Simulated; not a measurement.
## MgH2 (Pbcn): Mg_i (6-fold void), q = +1

Wanted: the geometry of Mg_i (6-fold void) at charge +1 in MgH2 (Pbcn), and the states that it brings. We take a cell of 96 host atoms with 1 Mg put in.

Calculated with an electronic-structure code; plane-wave PAW DFT, PBEsol; relaxation and single points of a defect supercell at fixed charge in a uniform background.

## (1) Starting point

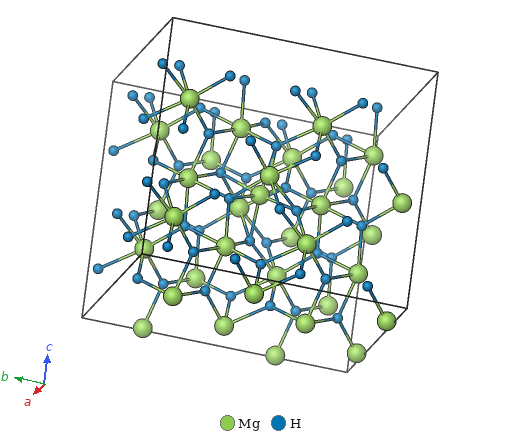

The starting structure, seen from a free direction (magnesium green, hydrogen blue).

The cell holds 97 atoms: 33 Mg and 64 H. Cell: a = 8.952 Å, b = 10.787 Å, c = 9.789 Å, α = 90.0°, β = 90.0°, γ = 90.0°. It derives from MgH2 (space group Pbcn). Nearest the centre at fractional (0.255, 0.313, 0.118): Mg97 at 0.00 Å, H10 at 1.93 Å, H11 at 1.93 Å, H19 at 1.93 Å, H8 at 1.96 Å, H5 at 1.97 Å, H6 at 2.10 Å, Mg50 at 2.21 Å. The cell carries charge +1.

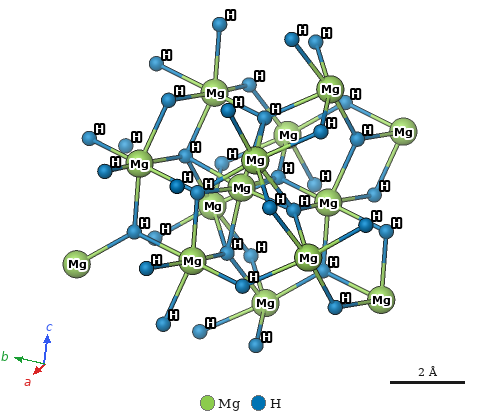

The atoms within 5 Å of the centre. Bonds to atoms that aren't drawn are left out.

Known beforehand: the electronic dielectric constant, (4.23, 4.33, 4.34), and the static one, (11.82, 11.40, 11.83), from a response run on this crystal (DFPT, PBEsol) at that run's own cell.

The cell's shortest repeat is 9.0 Å.

Spin is on, and the cell's moment is fixed at 1 μB.

## (2) Geometry, PBEsol

Each atom starts 0.05 Å or so off its site in a random direction. Forces are taken at one point at (¼, ¼, ¼). The cell holds 1 electron fewer than the neutral one, with a uniform background that keeps it neutral on the whole. The electron count is odd, so at least one spin is unpaired; this run locks the moment at 1 μB.

Contents of qp1_M1.relax/input.yaml:

```yaml
crystal:
  lattice:
    - [4.47603151, 0.0, 0.0]
    - [0.0, 5.39366888, 0.0]
    - [0.0, 0.0, 4.89464524]
  atoms:
    - { symbol: Mg, position: [0.5, 0.83046813, 0.75] }
    - { symbol: Mg, position: [0.0, 0.66953187, 0.25] }
    - { symbol: Mg, position: [0.5, 0.16953187, 0.25] }
    - { symbol: Mg, position: [0.0, 0.33046813, 0.75] }
    - { symbol: H, position: [0.72999586, 0.8939272, 0.42110026] }
    - { symbol: H, position: [0.22999586, 0.6060728, 0.57889974] }
    - { symbol: H, position: [0.77000414, 0.6060728, 0.92110026] }
    - { symbol: H, position: [0.27000414, 0.8939272, 0.07889974] }
    - { symbol: H, position: [0.72999586, 0.1060728, 0.92110026] }
    - { symbol: H, position: [0.22999586, 0.3939272, 0.07889974] }
    - { symbol: H, position: [0.77000414, 0.3939272, 0.42110026] }
    - { symbol: H, position: [0.27000414, 0.1060728, 0.57889974] }
  supercell: [2, 2, 2]
  defects:
    - { interstitial: { symbol: Mg, position: [0.255245, 0.312517, 0.117959] } }
total_charge: 1
basis:
  ecutwfc: 420
  xc_grid: 2
hamiltonian:
  xc: pbesol
kpoints:
  mp_grid: { grid: [1, 1, 1], shift: [0.25, 0.25, 0.25] }
magnetization:
  spin_polarized: true
  initial_magnetization: 1
  spin_locking: { lock_magnetization: hard }
scf:
  occupations: { method: fixed }
  max_iter: 80
output:
  forces: true
  charged_corrections: { epsilon: [4.23, 4.33, 4.34], static_epsilon: [11.82, 11.4, 11.83] }
relax:
  f_tol: 0.02
  max_steps: 80
  random_displacement: { amplitude: 0.05, seed: 1976 }
checkpoint:
  write: "../qp1_M1.relax.run"
  compress: false
  write_wavefunctions: true
  write_every: 100000
```

Command:

```
dft run input.yaml --threads 4 --pin off --max-ram 7536MiB --backend cpu --events-out ev --progress --plain --runs-dir out
```

Numbers of over 12 decimals in the logs are rounded to 6 here.

The program printed:

```text
[... repeated set-up lines and file paths are left out, and long positions are rounded to six places ...]
Engine: dft, aarch64-unknown-linux-gnu
Pseudopotentials: kind: paw
Pseudopotential: Mg, paw, valence charge 10, recommended cutoff 420 eV (normal), Mg.paw
Pseudopotential: H, paw, valence charge 1, recommended cutoff 420 eV (normal), H.paw
Functional definition: PBEsol
  exchange = pbesol_x
  correlation = pbesol_c
Crystal: 97 atoms, lattice volume = 945.341 Å³
Basis set: ecut = 420 eV, 18469 PW (Γ), exchange–correlation on 120×150×144 points (8 copies of the dense FFT grid, shifted against one another)
Bands: 294, of which v1, the nominal top of the filled ones, is band 197 counted from 1 (196 counted from 0)
Symmetry: 1 space group operations
k-points: 1
Non-local potential: Mg, projectors of the file, l = 0: 3, l = 1: 2, l = 2: 1
Non-local potential: H, projectors of the file, l = 0: 2, l = 1: 1
PAW form: soft (Blöchl's): semilocal exchange-correlation on the pseudo side does not see the compensation charge
PAW frozen core: Mg, regenerated for the run's functional, and the local potential with it (the file was generated under x = pbe(κ = 0.804, μ = 0.219515), c = pbe(β = 0.066725))
PAW one-centre angular grid: Mg, 110 points (default); XC on 64 Gauss nodes
PAW one-centre angular grid: H, 110 points (default); XC on 64 Gauss nodes
Initial density: superposition of atomic densities (chi_scale 0.1, normalization cell, long waves kept (reshape's long-wave potential 0.02 eV rms))
Starting moments: Σ|m| = 1 μB on 97 of 97 sites
Initial wavefunctions: pseudopotential atomic-orbital guess
Functional: x = pbesol(κ = 0.804, μ = 0.123457), c = pbesol(β = 0.046)
SCF iter   1: F=—  HF=-64134.072966 eV  |F-HF|=—  |Δ(HF+E_count)|=         —  Δρ=3.89e-2 (↑3.85e-2 ↓3.89e-2)  dr2=5.12e1  dr2_m=1.76e-2  M=1.000 μB ∫|m|=1.006 μB  β_m=0.30  ethr=3.10e-3  ⟨swp⟩=6.0  Hψ=1630  notcnv=0  defer=186
preconditioner: auto → Resta (q_TF=auto, 2.357 Å⁻¹)  ε∞=2.5  [insulator: Δε(μ)=0.257 eV  Ē_g=11.362 eV  n_scr=208 (ndim 8)  ℏωp=13.7 eV  f_vac=0.000  ε∞_Penn≈2.5]
spin=Collinear: Resta preconditioning applied to the charge; magnetization (m = ρ↑ − ρ↓) channel mixes plain (no charge-response kernel on spin).
SCF iter   2: F=—  HF=-64124.186623 eV  |F-HF|=—  |Δ(HF+E_count)|=    9.89e0  Δρ=2.62e-2 (↑2.59e-2 ↓2.62e-2)  dr2=2.42e1  dr2_m=1.06e-2  M=1.000 μB ∫|m|=1.007 μB  β_m=0.62  ethr=3.10e-3  ⟨swp⟩=2.0  Hψ=615  notcnv=0  defer=184
SCF iter   3: F=—  HF=-64115.658548 eV  |F-HF|=—  |Δ(HF+E_count)|=    8.53e0  Δρ=2.52e-3 (↑2.52e-3 ↓2.45e-3)  dr2=1.07e-1  dr2_m=2.94e-4  M=1.000 μB ∫|m|=1.051 μB  β_m=0.70  ethr=3.10e-3  ⟨swp⟩=2.5  Hψ=546  notcnv=0  defer=187
SCF iter   4: F=—  HF=-64115.715699 eV  |F-HF|=—  |Δ(HF+E_count)|=   5.72e-2  Δρ=8.27e-4 (↑8.27e-4 ↓7.97e-4)  dr2=1.13e-2  dr2_m=5.74e-5  M=1.000 μB ∫|m|=1.069 μB  β_m=0.81  ethr=2.72e-5  ⟨swp⟩=4.0  Hψ=990  notcnv=0  defer=191
SCF iter   5: F=—  HF=-64115.725077 eV  |F-HF|=—  |Δ(HF+E_count)|=   9.38e-3  Δρ=6.62e-5 (↑6.62e-5 ↓6.35e-5)  dr2=2.37e-4  dr2_m=2.92e-6  M=1.000 μB ∫|m|=1.080 μB  β_m=0.82  ethr=2.88e-6  ⟨swp⟩=2.5  Hψ=800  notcnv=0  defer=191
SCF iter   6: F=—  HF=-64115.725071 eV  |F-HF|=—  |Δ(HF+E_count)|=   5.51e-6  Δρ=2.39e-5 (↑2.39e-5 ↓2.15e-5)  dr2=3.51e-5  dr2_m=4.95e-7  M=1.000 μB ∫|m|=1.081 μB  β_m=0.86  ethr=6.03e-8  ⟨swp⟩=2.0  Hψ=625  notcnv=0  defer=189
SCF iter   7: F=—  HF=-64115.725083 eV  |F-HF|=—  |Δ(HF+E_count)|=   1.20e-5  Δρ=8.66e-6 (↑8.66e-6 ↓7.31e-6)  dr2=5.10e-6  dr2_m=6.85e-8  M=1.000 μB ∫|m|=1.082 μB  β_m=0.86  ethr=2.54e-9  ⟨swp⟩=4.5  Hψ=1435  notcnv=0
SCF iter   8: F=-64115.725084 eV  HF=-64115.725084 eV  |F-HF|=4.93e-8  |Δ(HF+E_count)|=   8.56e-7  Δρ=1.90e-6 (↑1.90e-6 ↓1.59e-6)  dr2=2.46e-7  dr2_m=2.31e-9  M=1.000 μB ∫|m|=1.082 μB  ethr=1.30e-9  ⟨swp⟩=3.5  Hψ=1119  notcnv=0
SCF 1 converged in 8 iterations: F = -64115.725084 eV  dr2 = 2.46e-7
  greatest PAW one-centre occupation: 1.000 electrons in one spin orbital (limit 2), on the Mg atom at site 96 (counted from 0), in its partial waves of l = 1
relax step   1: F+E_penalty+E_count = -64115.72508424 eV  Δ(F+E_penalty+E_count) = +0.000e0 eV  max|allowed force component| = 5.090e0 eV/Å  Δτ_max = 0.0000 Å  (8 SCF iters, dr2 threshold 1.00e-5 eV, accepted)
[... the SCF cycles and remarks between the steps are left out from here to the last step ...]
relax step   2: F+E_penalty+E_count = -64118.47022268 eV  Δ(F+E_penalty+E_count) = -2.745e0 eV  max|allowed force component| = 2.098e0 eV/Å  Δτ_max = 0.1932 Å  (5 SCF iters, dr2 threshold 1.00e-4 eV, accepted)
relax step   3: F+E_penalty+E_count = -64119.25337220 eV  Δ(F+E_penalty+E_count) = -7.831e-1 eV  max|allowed force component| = 5.783e-1 eV/Å  Δτ_max = 0.2000 Å  (5 SCF iters, dr2 threshold 1.00e-4 eV, accepted)
relax step   4: F+E_penalty+E_count = -64119.34461844 eV  Δ(F+E_penalty+E_count) = -9.125e-2 eV  max|allowed force component| = 4.637e-2 eV/Å  Δτ_max = 0.1100 Å  (5 SCF iters, dr2 threshold 2.54e-5 eV, accepted)
SCF iter   1: F=—  HF=-64119.351910 eV  |F-HF|=—  |Δ(HF+E_count)|=         —  Δρ=6.50e-4 (↑6.38e-4 ↓6.50e-4)  dr2=1.35e-2  dr2_m=1.23e-5  M=1.000 μB ∫|m|=1.099 μB  β_m=0.30  ethr=2.59e-5  ⟨swp⟩=5.0  Hψ=877  notcnv=0  defer=191
SCF iter   2: F=—  HF=-64119.350044 eV  |F-HF|=—  |Δ(HF+E_count)|=   1.87e-3  Δρ=4.68e-4 (↑4.58e-4 ↓4.68e-4)  dr2=6.86e-3  dr2_m=7.51e-6  M=1.000 μB ∫|m|=1.099 μB  β_m=0.65  ethr=3.43e-6  ⟨swp⟩=1.0  Hψ=604  notcnv=0  defer=191
SCF iter   3: F=—  HF=-64119.348164 eV  |F-HF|=—  |Δ(HF+E_count)|=   1.88e-3  Δρ=2.65e-5 (↑2.63e-5 ↓2.65e-5)  dr2=3.79e-5  dr2_m=1.90e-7  M=1.000 μB ∫|m|=1.099 μB  β_m=0.70  ethr=1.75e-6  ⟨swp⟩=2.0  Hψ=535  notcnv=0  defer=191
SCF iter   4: F=—  HF=-64119.348025 eV  |F-HF|=—  |Δ(HF+E_count)|=   1.39e-4  Δρ=1.14e-5 (↑1.14e-5 ↓1.14e-5)  dr2=4.05e-6  dr2_m=2.81e-8  M=1.000 μB ∫|m|=1.099 μB  β_m=0.82  ethr=9.65e-9  ⟨swp⟩=2.0  Hψ=729  notcnv=0  defer=186
SCF iter   5: F=—  HF=-64119.348026 eV  |F-HF|=—  |Δ(HF+E_count)|=   1.01e-6  Δρ=2.24e-6 (↑2.24e-6 ↓2.16e-6)  dr2=2.44e-7  dr2_m=1.95e-9  M=1.000 μB ∫|m|=1.099 μB  β_m=0.86  ethr=1.03e-9  ⟨swp⟩=2.0  Hψ=531  notcnv=0  defer=186
SCF iter   6: F=-64119.348026 eV  HF=-64119.348026 eV  |F-HF|=3.09e-9  |Δ(HF+E_count)|=   6.18e-8  Δρ=5.85e-7 (↑5.85e-7 ↓5.25e-7)  dr2=1.82e-8  dr2_m=1.43e-10  M=1.000 μB ∫|m|=1.099 μB  ethr=2.54e-11  ⟨swp⟩=3.0  Hψ=1382  notcnv=0
SCF 5 converged in 6 iterations: F = -64119.348026 eV  dr2 = 1.82e-8
relax step   5: F+E_penalty+E_count = -64119.34802566 eV  Δ(F+E_penalty+E_count) = -3.407e-3 eV  max|allowed force component| = 1.949e-2 eV/Å  Δτ_max = 0.0412 Å  (6 SCF iters, accepted)
NSCF: frozen V_eff on 1 k-points
the band table was solved once a step of the walk had ended and its energy, with any forces and stress, was formed, with the checks that follow a solve (2729 applications of the Hamiltonian). They found nothing against the state; [...]
SCF converged after 6 iterations
Stability checked in part: among states of this total moment the steps that led to this state did not find it unstable. No probe was made; neither looks for a lower state of another moment (fixed_total_moment; see scf.lower_state_search)
Magnetization: 1.0000 μB (197.0000 up, 196.0000 down)
Absolute magnetization: 1.0992 μB (∫|ρ↑−ρ↓|, with the PAW one-centre terms)
Spin contamination: 0.0007 ħ² per cell (⟨S²⟩ above its minimum at these occupations)
Per-site moments (μB) at R_I (Å): [(0.00601155, 0.773018), (0.00740981, 0.740267), (0.00130275, 0.769172), [... 94 left out ...]
Free energy (F): -64119.348026 eV
Harris-Foulkes:  -64119.348026 eV  (|F-HF|=3.09e-9)
Internal energy: -64119.348026 eV  (E = F + TS)
E sigma→0 (E₀):  -64119.348026 eV
Fermi energy:    6.064467 (↑ 6.064467, ↓ 2.259721) eV
--- Per-component energies (eV) ---
  E_band       = -12153.866281
  E_kinetic    = 3386.015884
  E_local      = -55980.251435  (includes V_loc(G=0)·N_el)
  E_nonlocal   = 3251.107417
  E_hartree    = 20036.482676
  E_xc         = -1520.856574
  E_vxc        = -1976.789490  (∫ρ·V_xc dr)
  E_paw        = -9302.767681  (= ΣΔE_a)
  E_vpaw       = -906.834850  (= ΣTr[D̂ρ^β])
  E_aug_tail   = -0.078636  (compensation charges beyond the density's cutoff)
  E_ewald      = -23990.942132
  E_core_change = 1.942455  (= ΣΔE_core)
  E_smearing   = -0.000000  (= −TS)
  E_closure    = 0.000000  (closes the sum)
  E_deformation_potential = 10.605962  (in the stress; not in F)
  Σ components = -64119.348026   (vs F -64119.348026, Δ=0.00e0)
--- Forces (eV/Å), atoms counted from 1 ---
  atom   1  Mg     0.00440566     0.00120574    -0.00185414
  atom   2  Mg    -0.01949324     0.00725003    -0.00257846
  atom   3  Mg     0.00112630    -0.01384063    -0.00001750
  [... 1 atom left out ...]
  atom   5  H      0.00297089    -0.01006101    -0.00257546
  atom   6  H      0.00932123    -0.00392509    -0.00348478
  [... 1 atom left out ...]
  atom   8  H     -0.00522365    -0.00772148     0.00200390
  [... 1 atom left out ...]
  atom  10  H      0.01274174     0.00058713     0.01015599
  atom  11  H     -0.00985384    -0.00287293    -0.00889464
  [... 7 atoms left out ...]
  atom  19  H     -0.00430643    -0.00587605     0.01189879
  [... 30 atoms left out ...]
  atom  50  Mg     0.00859913     0.01220720    -0.00710287
  [... 46 atoms left out ...]
  atom  97  Mg    -0.00053323     0.01852557     0.00238353
  max |Σ_I F_I| component: 2.40e-5 eV/Å
--- Charged-cell corrections in eV (Makov–Payne, q = +1.000 e, ε = [11.820, 11.400, 11.830]) ---
  F (periodic)     = -64119.348026  (uncorrected; the corrections below are reported, never added to it)
  E_corr1          = +0.176251  (monopole, q²α_M/2ε̄L, of the cell on which ε is isotropic)
  F Makov-Payne    = -64119.171774  (F + E_corr1; no measured alignment; for a localised charge, not one spread in a band: unchecked)
  no potential alignment in this run, which stands beside a crystal: run the host's input off dft write-host-input, and read the two finished runs by dft place-levels (neither reads a slab, a wire or a sheet, whose cell leaves a vacuum)
--- Band table (eV) ---
  k-point 0 ↑: bands = ["-71.1798", "-71.1706", "-71.0456", "-70.9653", [... 286 left out ...] "13.4598", "13.5170", "13.5797", "13.6394"]
  k-point 0 ↓: bands = ["-71.1689", "-71.1595", "-71.0439", "-70.9633", [... 286 left out ...] "13.5006", "13.5646", "13.6189", "13.6778"]
--- Relaxed structure (5 steps of the walk, 5 accepted, 0 SCFs on fresh bases) ---
  F+E_penalty+E_count = -64119.34802566 eV   max|allowed force component| = 1.949e-2 eV/Å
  atoms:
    - { symbol: Mg, position: [0.247430, 0.422892, 0.391024] }
    - { symbol: Mg, position: [-0.048771, 0.342372, 0.122268] }
    - { symbol: Mg, position: [0.249344, 0.048071, 0.125563] }
    [... 1 atom left out ...]
    - { symbol: H, position: [0.366430, 0.431345, 0.206641] }
    - { symbol: H, position: [0.115098, 0.311910, 0.277151] }
    [... 1 atom left out ...]
    - { symbol: H, position: [0.134117, 0.432030, 0.042634] }
    [... 1 atom left out ...]
    - { symbol: H, position: [0.115948, 0.186007, 0.051480] }
    - { symbol: H, position: [0.383139, 0.185856, 0.199190] }
    [... 7 atoms left out ...]
    - { symbol: H, position: [0.384049, 0.312273, 0.970976] }
    [... 30 atoms left out ...]
    - { symbol: Mg, position: [0.550106, 0.343199, 0.128540] }
    [... 46 atoms left out ...]
    - { symbol: Mg, position: [0.250344, 0.304303, 0.124056] }
```

It took 1.8 min on 4 threads of Arm Neoverse V1, shared host; peak memory 2.9 GiB.

Relaxation path:

```tsv
step	energy less that of the first step (eV)	largest force component (eV/Å)
1	0.0000	5.0898
2	-2.7451	2.0981
3	-3.5283	0.5783
4	-3.6195	0.0464
5	-3.6229	0.0195
```

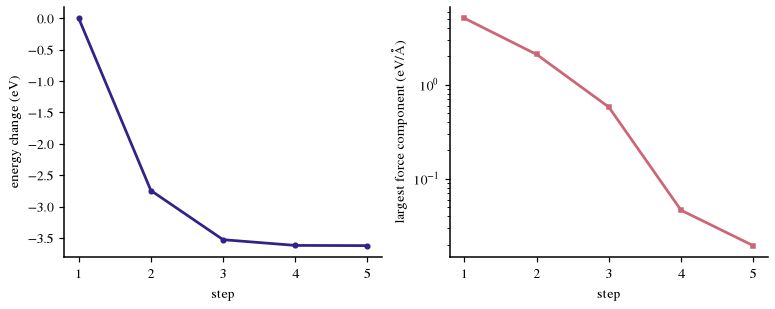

Energy and largest force along the relaxation.

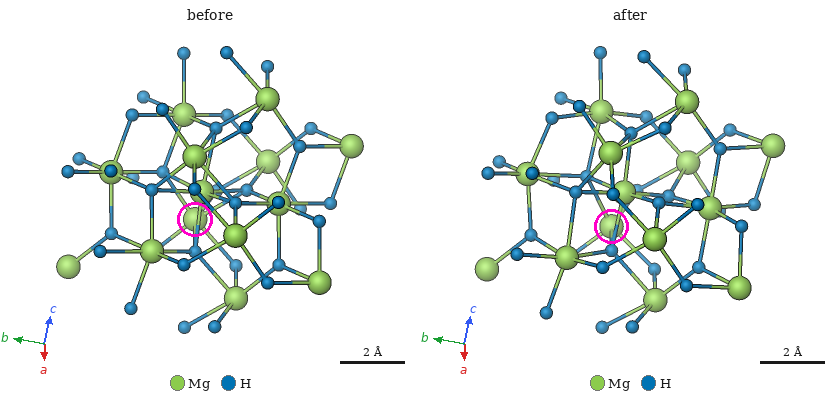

Before and after: the atoms that start within 5 Å of the centre. Mg50, which moves most, is ringed if it is among them. Bonds to atoms that aren't drawn are left out.

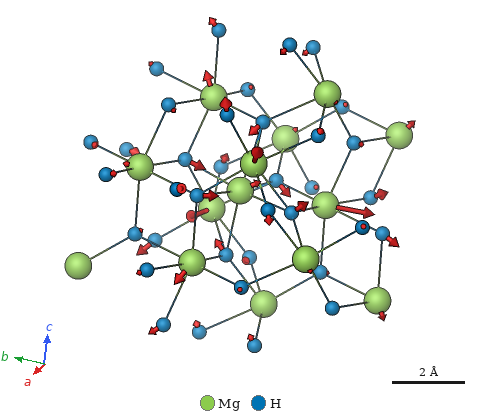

Displacements in the relaxation from the typed sites near the centre, exaggerated, the mean shift taken out; the longest in the cell stands for 0.46 Å. Bonds to atoms that aren't drawn are left out.

The atoms that moved most (Å, from the sites as typed, ahead of the random displacement, the mean shift of all atoms taken out):

```tsv
atom	dx	dy	dz	length
Mg50	0.452	0.087	0.034	0.461
Mg2	-0.434	0.078	-0.028	0.441
Mg3	-0.003	-0.400	0.004	0.400
H53	-0.155	0.071	0.087	0.192
H56	0.112	0.106	-0.112	0.191
Mg13	0.024	0.091	-0.160	0.186
H5	0.016	-0.173	-0.039	0.178
Mg1	-0.020	0.078	0.156	0.175
```

The largest force component ends at 0.0195 eV/Å, within the tolerance of 0.02 eV/Å. The energy fell by 3.62 eV, counted from the randomly displaced start.

Neighbours of Mg97 at the end:

```tsv
atom	distance (Å)
H10	1.892
H11	1.894
H5	1.900
H8	1.902
H19	1.920
H6	1.928
Mg2	2.709
Mg50	2.716
Mg3	2.764
```

[end of part 1 of 2]

[Logs are printed without paths, hosts, clocks, repeated set-up lines and the standing remarks that a program may print on its own settings, such as how far it seeks lower states.]

[Hosts, paths, dates, database ids (printed as entryN), source tags and the programs' standing remarks are cut or masked in the printed files.]

[A defect's name tells the site on which it was built; relaxed atoms can leave that site.]

[For some hosts the program warned that the k-mesh of the response run may be too coarse for force constants and the static dielectric constant; such warnings are not shown here.]
